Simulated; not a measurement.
# CH5BFGa: a spread of methods and bases, part 2 of 2

Gaussian basis; the settings change from run to run.

### Step 9. r2SCAN0/def2-SVPD

This run has charge -1, multiplicity 2, finite nuclei, a point charge of 2.00 e beside it.

File in.yaml:

```yaml
crystal:
  periodic: [false, false, false]
  atoms:
    - {symbol: B, position_ang: [-0.386258, 0.926609, 0.477319]}
    - {symbol: C, position_ang: [0.826842, 0.725695, -0.311256]}
    - {symbol: F, position_ang: [2.071871, 0.835751, 0.205240]}
    - {symbol: Ga, position_ang: [-0.328357, -1.206924, -0.106110]}
    - {symbol: H, position_ang: [-1.414618, 0.639956, -0.145904]}
    - {symbol: H, position_ang: [-0.448021, 1.166126, 1.640697]}
    - {symbol: H, position_ang: [0.884079, 0.630910, -1.395901]}
    - {symbol: H, position_ang: [-0.391020, -1.768579, -1.561218]}
    - {symbol: H, position_ang: [-0.725917, -1.995846, 1.180131]}
basis:
  gaussian: {orbitals: def2-SVPD, nuclear_model: gaussian, point_charges: [{charge: 2.00, position_ang: [6.530, -0.931, 1.000]}]}
total_charge: -1
magnetization: {spin_polarized: true, initial_magnetization: 1}
hamiltonian: {xc: {name: r2SCAN0}}
output: {forces: true}
```

The run is started by

```bash
$ dft run in.yaml --threads 2 --pin off --events-out ev --progress --plain --max-ram 4352MiB
```

The program printed:

```text
Functional definition: r2SCAN0
  name "r2SCAN0"
  cite "Bursch, Neugebauer, Ehlert & Grimme, J. Chem. Phys. 156, 134105 (2022) doi:10.1063/5.0086040"
  cite "Furness, Kaplan, Ning, Perdew & Sun, J. Phys. Chem. Lett. 11, 8208 (2020) doi:10.1021/acs.jpclett.0c02405"
  cite "Furness, Kaplan, Ning, Perdew & Sun, J. Phys. Chem. Lett. 11, 9248 (2020) doi:10.1021/acs.jpclett.0c03077"
  parent r2scan
  parameter a = 0.25
  parameter k0 = 0.174
  parameter k1 = 0.065
  parameter a1 = 4.9479
  exchange = (1 - a)*r2scan_x(k0 = k0, k1 = k1, a1 = a1) + a*exact_x
  correlation = r2scan_c
1380 factors; integrals over basis functions are off by at most 1.4e-3 eV
mean field evaluation 1: about -56876.7726 eV, gradient 2.5e1 eV
mean field evaluation 2: about -56875.4397 eV, gradient 3.3e1 eV
mean field evaluation 4: about -56879.7267 eV, gradient 2.8e0 eV
mean field evaluation 8: about -56879.8310 eV, gradient 5.1e-1 eV
mean field evaluation 16: about -56879.8375 eV, gradient 8.3e-3 eV
mean field evaluation 32: about -56879.6282 eV, gradient 1.3e0 eV
mean field -56879.83751738 eV, -2090.2954742251 hartree, gradient 3.3e-5 eV, S^2 0.752902; 3 other end points of the search recorded, 0 dependent functions left out
the calculation of the forces begins
reference -56879.83754604 eV, -2090.2954752782 hartree; 29, 28 occupied and 112, 113 virtual orbitals, 1380 factors
Total energy: -56879.83754604 eV, -2090.2954752782 hartree
Atom 0 at    -0.386258     0.926609     0.477319 Å, force    -0.466381     0.133252    -0.352770 eV/Å
Atom 1 at     0.826842     0.725695    -0.311256 Å, force    -0.218553    -0.402445     0.020764 eV/Å
Atom 2 at     2.071871     0.835751     0.205240 Å, force     1.334460    -0.315478     0.233354 eV/Å
Atom 3 at    -0.328357    -1.206924    -0.106110 Å, force     1.168954    -0.440277     0.044165 eV/Å
Atom 4 at    -1.414618     0.639956    -0.145904 Å, force    -0.049502     0.426567     0.044418 eV/Å
Atom 5 at    -0.448021     1.166126     1.640697 Å, force     0.021919    -0.044884     0.238494 eV/Å
Atom 6 at     0.884079     0.630910    -1.395901 Å, force    -0.056858     0.019639     0.008313 eV/Å
Atom 7 at    -0.391020    -1.768579    -1.561218 Å, force    -0.205832     0.110641     0.060157 eV/Å
Atom 8 at    -0.725917    -1.995846     1.180131 Å, force    -0.074629     0.125322    -0.055083 eV/Å
Dipole moment:    -1.968394    -0.045239    -0.440096 e Å
```

Wall time 47 s (2 threads of Arm Neoverse V1, shared host); peak memory 0.63 GiB.

Largest force 1.391 eV/Å, ⟨S²⟩ 0.753.

### Step 10. wB97M-V/6-31G

Set apart from the defaults: charge +1, multiplicity 2, high accuracy, the search for lower states set to off.

Changes to in.yaml since step 9:

```diff
@@ -13,6 +13,8 @@
 basis:
-  gaussian: {orbitals: def2-SVPD, nuclear_model: gaussian, point_charges: [{charge: 2.00, position_ang: [6.530, -0.931, 1.000]}]}
-total_charge: -1
+  gaussian: {orbitals: 6-31G}
+total_charge: 1
 magnetization: {spin_polarized: true, initial_magnetization: 1}
-hamiltonian: {xc: {name: r2SCAN0}}
+hamiltonian: {xc: {name: wB97M-V}}
+accuracy: high
+scf: {lower_state_search: off}
 output: {forces: true}
```

Same command.

The program printed:

```text
Functional definition: wB97M-V
  name "wB97M-V"
  cite "Mardirossian & Head-Gordon, J. Chem. Phys. 144, 214110 (2016) doi:10.1063/1.4952647"
  cite "Becke, J. Chem. Phys. 107, 8554 (1997) doi:10.1063/1.475007"
  cite "Vydrov & Van Voorhis, J. Chem. Phys. 133, 244103 (2010) doi:10.1063/1.3521275"
  # Of w^i u^j: cxij and so on, Table III.
  parameter omega = 0.3/bohr
  parameter cx = 0.15
  parameter cx01 = 1.007
  parameter cx10 = 0.259
  parameter css00 = 0.443
  parameter css04 = -1.437
  parameter css10 = -4.535
  parameter css20 = -3.390
  parameter css43 = 4.278
  parameter cos00 = 1.000
  parameter cos10 = 1.358
  parameter cos20 = 2.924
  parameter cos21 = -8.812
  parameter cos60 = -1.390
  parameter cos61 = 9.142
  parameter b = 6.0
  parameter c = 0.01
  gx(w, u) = 1 - cx + cx01*u + cx10*w
  gss(w, u) = css00 + css04*u^4 + css10*w + css20*w^2 + css43*w^4*u^3
  gos(w, u) = cos00 + cos10*w + (cos20 + cos21*u)*w^2 + (cos60 + cos61*u)*w^6
  exchange = spin_sum(e_x_unif_sr(omega)*gx(b97_w, b97_u_x)) + cx*exact_x_sr(omega) + exact_x_lr(omega)
  correlation = spin_sum(e_c_pw_mod_same_spin*gss(b97_w, b97_u_same))
      + integral(e_c_pw_mod_opposite_spin*gos(b97_w_opposite, b97_u_opposite)) + vv10(b, c)
these checks for a lower state are left out or cut short: stability, starts, cluster_reference, orbital_swaps, neighbouring_geometries, increment
1500 factors; integrals over basis functions are off by at most 6.0e-9 eV
331 factors; integrals over basis functions are off by at most 1.7e-9 eV
mean field evaluation 1: about -56852.5942 eV, gradient 4.2e1 eV
mean field evaluation 2: about -56834.3150 eV, gradient 7.9e1 eV
mean field evaluation 4: about -56861.0909 eV, gradient 4.8e0 eV
mean field evaluation 8: about -56861.3468 eV, gradient 2.3e-1 eV
mean field evaluation 16: about -56863.3547 eV, gradient 2.1e-1 eV
mean field -56863.35701853 eV, -2089.6898270633 hartree, gradient 2.2e-8 eV, S^2 0.753154; 0 other end points of the search recorded, 0 dependent functions left out
the calculation of the forces begins
reference -56863.35702507 eV, -2089.6898273037 hartree; 28, 27 occupied and 38, 39 virtual orbitals, 1500 factors
Total energy: -56863.35702507 eV, -2089.6898273037 hartree
Atom 0 at    -0.386258     0.926609     0.477319 Å, force    -2.427519     0.777497     1.882147 eV/Å
Atom 1 at     0.826842     0.725695    -0.311256 Å, force     2.750993     0.162081    -1.595180 eV/Å
Atom 2 at     2.071871     0.835751     0.205240 Å, force    -0.299649    -0.041294     0.215002 eV/Å
Atom 3 at    -0.328357    -1.206924    -0.106110 Å, force    -1.071140    -2.740007    -0.627022 eV/Å
Atom 4 at    -1.414618     0.639956    -0.145904 Å, force     0.248036    -0.014591     0.325578 eV/Å
Atom 5 at    -0.448021     1.166126     1.640697 Å, force     0.119901     0.236069    -0.390434 eV/Å
Atom 6 at     0.884079     0.630910    -1.395901 Å, force     0.077325     0.254275    -0.134457 eV/Å
Atom 7 at    -0.391020    -1.768579    -1.561218 Å, force     0.288549     0.611374     0.130992 eV/Å
Atom 8 at    -0.725917    -1.995846     1.180131 Å, force     0.313503     0.754596     0.193374 eV/Å
Dipole moment:    -0.265482     0.146614    -0.190717 e Å
Checks for a lower state left out: stability, starts, cluster_reference, orbital_swaps, neighbouring_geometries, increment
```

Run time: 42 s. Hardware: 2 threads of Arm Neoverse V1, shared host.

Largest force 3.184 eV/Å, ⟨S²⟩ 0.753.

### Step 11. The runs in one table

```csv
level,charge,multiplicity,geometry,functions,energy (eV),time
PBE/def2-SVPD,0,1,"relaxed, point charge",141,-56865.488,2.8 s
rPW86-PBE/def2-mTZVP,0,1,relaxed,108,-56920.718,4.9 s
PBE0-DH/cc-pVDZ,0,1,shaken,94,-56870.288,7 s
B97M-V/pcseg-2,-1,2,relaxed,203,-56880.381,30 s
wB97M-V/pcseg-2,0,1,"shaken, point charge",203,-56880.675,19 s
SVWN5/def2-mTZVPP,0,1,relaxed,123,-56772.399,1 s
B2PLYP/STO-3G,0,1,relaxed,38,-56195.622,9 s
r2SCAN0/def2-SVPD,-1,2,"relaxed, point charge",141,-56879.838,47 s
wB97M-V/6-31G,1,2,relaxed,66,-56863.357,42 s
```

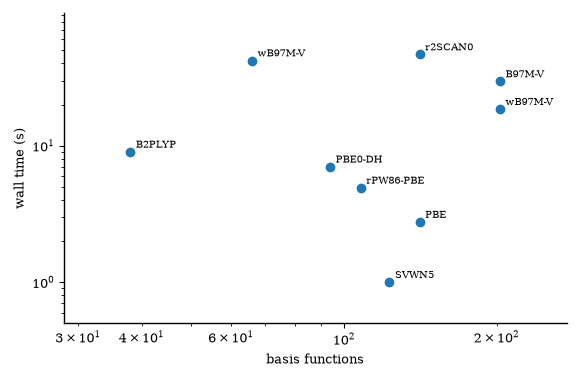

Wall time against the number of basis functions (shared host).

### Step 12. Summary of results

What follows sums up all 2 parts.

| quantity | value |
| --- | --- |
| runs | 9 |
| quickest | SVWN5/def2-mTZVPP, 1 s |
| slowest | r2SCAN0/def2-SVPD, 47 s |
| spread of total energies, same state and geometry | 725.1 eV |
| dipole, same state and geometry | 1.48 to 1.73 D |

Run time spans a factor of 47, from SVWN5/def2-mTZVPP to r2SCAN0/def2-SVPD. The jobs differ in tasks and options as well as level. Total energies at one charge and spin differ by 725 eV between levels, so only differences within one level mean anything. At the PBE0-D4/def2-TZVP geometry and in the same state, runs without warnings or point charges leave forces up to 3.01 eV/Å (B2PLYP/STO-3G), against 8.4 eV/Å where the atoms were moved. At that geometry and state the dipole changes by 17 % between the lowest and highest value.
